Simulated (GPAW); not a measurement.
# A resonance of the O K edge of BaTiO3 (Pm-3m) against bond length

The cell was scaled uniformly, with the atoms at fixed fractional places, and the O K spectrum of atom 3 (2 Ti at 2.00 Å (linear, site symmetry 4/mmm) at V × 1) was computed each time (GPAW, LDA, full core hole (charged cell), 10-atom cell with 5.7 Å between holes, 6×6×6 k points, dipole transitions, Gaussian full width 0.9 eV up to 4 eV, rising linearly to 3.5 eV at 25 eV). One of the maxima over 12 eV that can be followed through the series is drawn at random; its energy counts from each run's own zero, the lowest empty level, and is refined by a parabola through three grid points.

| volume | nearest distance R (Å) | maximum (eV) |
| --- | --- | --- |
| V × 0.94 | 1.962 | 13.14 |
| V × 0.97 | 1.983 | ? |
| V × 1 | 2.003 | 12.53 |
| V × 1.09 | 2.061 | 11.80 |

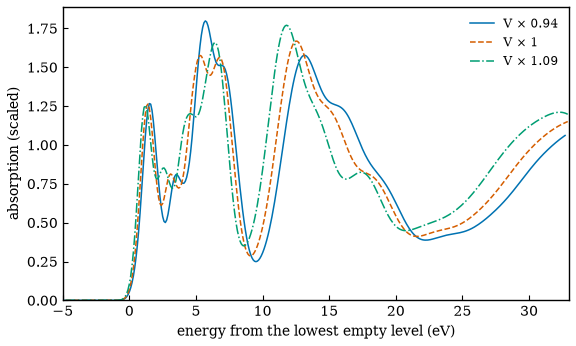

The spectra of the runs whose value is given.

**Question.** A scattering resonance should follow E = a + b/R². Fit this to the given rows and predict the maximum at V × 0.97.

With x = 1/R²: 0.25978, 0.24925 and 0.23542 Å⁻², mean 0.24815; the mean of E is 12.490 eV. Σ(x − x̄)(E − Ē) = 0.01639 and Σ(x − x̄)² = 0.0002985, so b = 54.9 eV Å² and a = 12.490 − 54.9 × 0.24815 = -1.13 eV. The line passes the given rows within 0.02 eV. At R = 1.983 Å, x = 0.25430 and E = 12.83 eV. The run gives 12.82 eV: the interpolation misses by +0.01 eV, against a total move of 1.34 eV over the series. The offset a shouldn't be read as the rule's energy origin: the zero itself moves with volume. Over so small a range of R any smooth trend fits this form. The holes are only 5.7 Å apart, so the shape is probably not converged with cell size; no larger cell was run here. The mesh is coarse (0.26 Å⁻¹ between points), so small maxima may be mesh ripples.

Measured cost of this study's runs, whether or not they are used above (GPAW, LDA, BaTiO3, cutoff 500 eV), all on 2 MPI ranks of Arm Neoverse V2, shared host:

| run | atoms | k-mesh | spectrum's k-mesh | empty bands | core hole | wall time |
| --- | --- | --- | --- | --- | --- | --- |
| SCF | 5 | 6×6×6 | – | – | – | 19 s |
| core-level spectrum | 10 | 5×5×5 | 6×6×6 | 90 | FCH | 2.9 min |
| core-level spectrum | 10 | 5×5×5 | 6×6×6 | 85 | FCH | 2.7 min |
| core-level spectrum | 10 | 5×5×5 | 6×6×6 | 87 | FCH | 2.9 min |
| core-level spectrum | 10 | 5×5×5 | 6×6×6 | 96 | FCH | 3 min |

[Hosts, paths, dates, database ids (printed as entryN), source tags and the programs' standing remarks are cut or masked in the printed files.]

[Lists of maxima count a maximum above −3 eV only where it reaches 4 % of the highest in the window and stands out from its surroundings by 2 % of it (1.5 % where it reaches 55 %); shoulders and weaker maxima are passed over, and of the rest the first, up to two pre-edge ones and the few strongest are named.]
